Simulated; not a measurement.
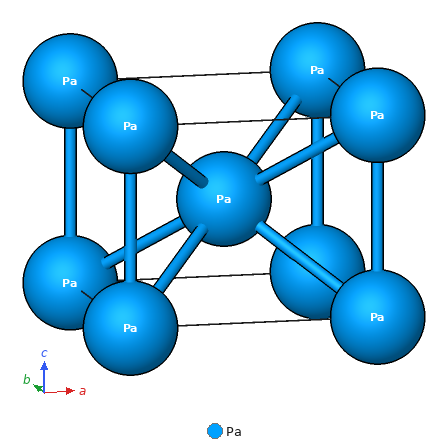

System: Pa, space group I4/mmm (No. 139). The picture shows the conventional cell.

The given structure:
```
Pa
1.0
    -1.96479    1.96479    1.58405
     1.96479   -1.96479    1.58405
     1.96479    1.96479   -1.58405
Pa
1
Cartesian
  0.0000 0.0000 0.0000
```

Method: periodic Kohn-Sham DFT of a crystal at fixed atoms, scaled to the stated factor times the given cell; pressure positive in compression. Level: LDA, no spin-orbit coupling.

method frozen-core PAW; relativity scalar; k mesh 13×13×13; occupations Fermi–Dirac; smearing width 0.05 eV; wave cutoff 420 eV; PAW set soft_2.

V(given) is 24.46 Å³/atom.

Predict the pressure and largest field gradient Vzz against V/V(given). The V/V(given) takes the values 0.97, 1.00, 1.03, 1.06.

The pressure falls from −3.423 GPa at V/V(given) 0.97 to −10.625 GPa at 1.06. The largest field gradient Vzz falls from 23.695 1e21 V/m² at V/V(given) 0.97 to 20.484 1e21 V/m² at 1.06.

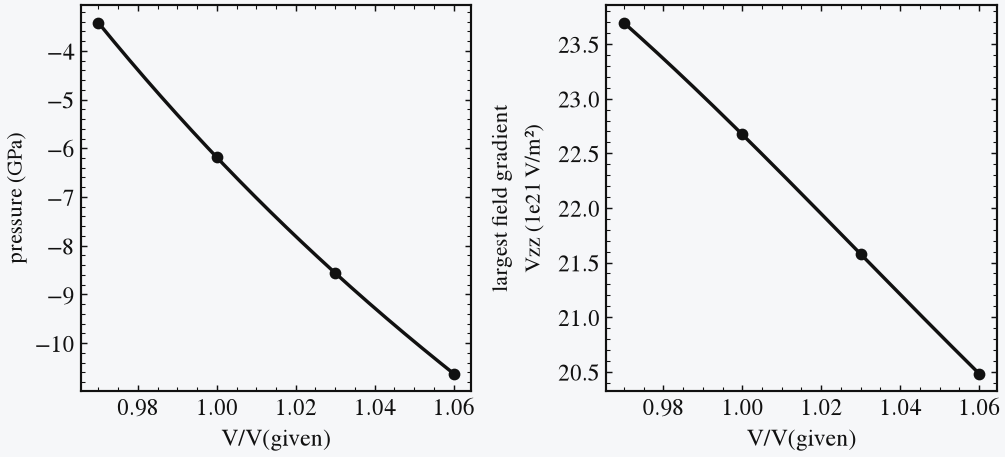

Limits of the calculation: PAW files made with PBE; field gradient without spin-orbit coupling on heavy atoms; no gap: field gradients move with the k mesh; no spin-orbit coupling on heavy atoms; open f shell, the state may not be the lowest; the volumes run don't bracket the minimum of the energy, so any equilibrium value is extrapolated; the atomic fractions, and in a volume scan the shape, are frozen while scaling, which makes layered, chain and framework solids too stiff.

Cost: 4 timed runs behind this needed 5.5 to 12 s of wall time each, on one thread (processor not recorded). The program was a development build.
